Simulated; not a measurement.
# Optical response of La₂O₃

La₂O₃, trigonal, space group P3̄m1 (No. 164), a = 3.931 Å and c = 6.112 Å. The response was computed with r²SCAN, for independent particles, on a mesh of 6 × 6 × 4 k-points, with Gaussian lines of 0.17 eV full width.

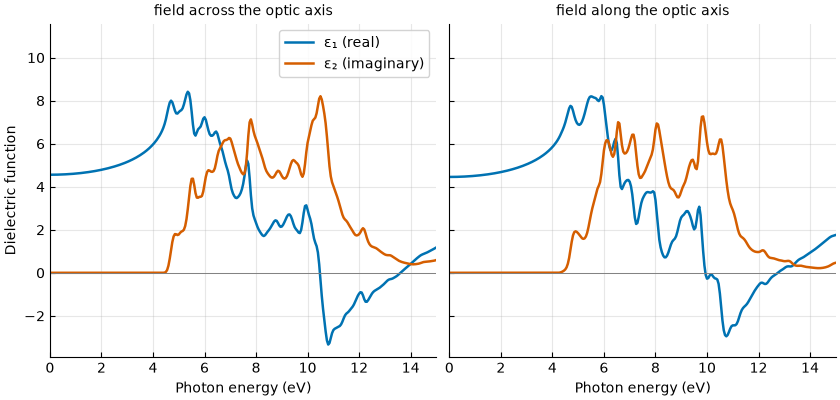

The curve of ε₁ starts from ε∞ = 4.56 with the field across the optic axis, which gives a refractive index of 2.14 for light well below the gap. ε₂ is largest at 10.5 eV, where it reaches 8.21, with further clear peaks at 7.0, 7.8 and 9.5 eV. Between 10.5 and 13.6 eV ε₁ is negative; at normal incidence a surface reflects 20 to 50 % of that light. With the field along the optic axis, ε₁ starts from 4.46 (an index of 2.11). ε₂ is largest at 9.8 eV (7.27) and almost as large at 6.6 eV, with further clear peaks at 7.1 and 8.1 eV. ε₁ is negative from 9.9 to 12.7 eV; at normal incidence a surface reflects 20 to 53 % of that light. The smallest vertical gap on the mesh is 4.34 eV.

Weak waves in the curves can still stem from the k-mesh. Excitons are missing, so measured absorption is stronger near its onset. Local fields are left out too. r²SCAN as a rule gives too small a gap, so direct absorption probably starts at a higher energy in the real crystal.

The run (SCF and optical response, r2SCAN, La2O3, 5 atoms, k-mesh 7×7×4, cutoff 500 eV, dense mesh 6×6×4) took 51 s on 4 threads of Arm Neoverse V1, shared host.
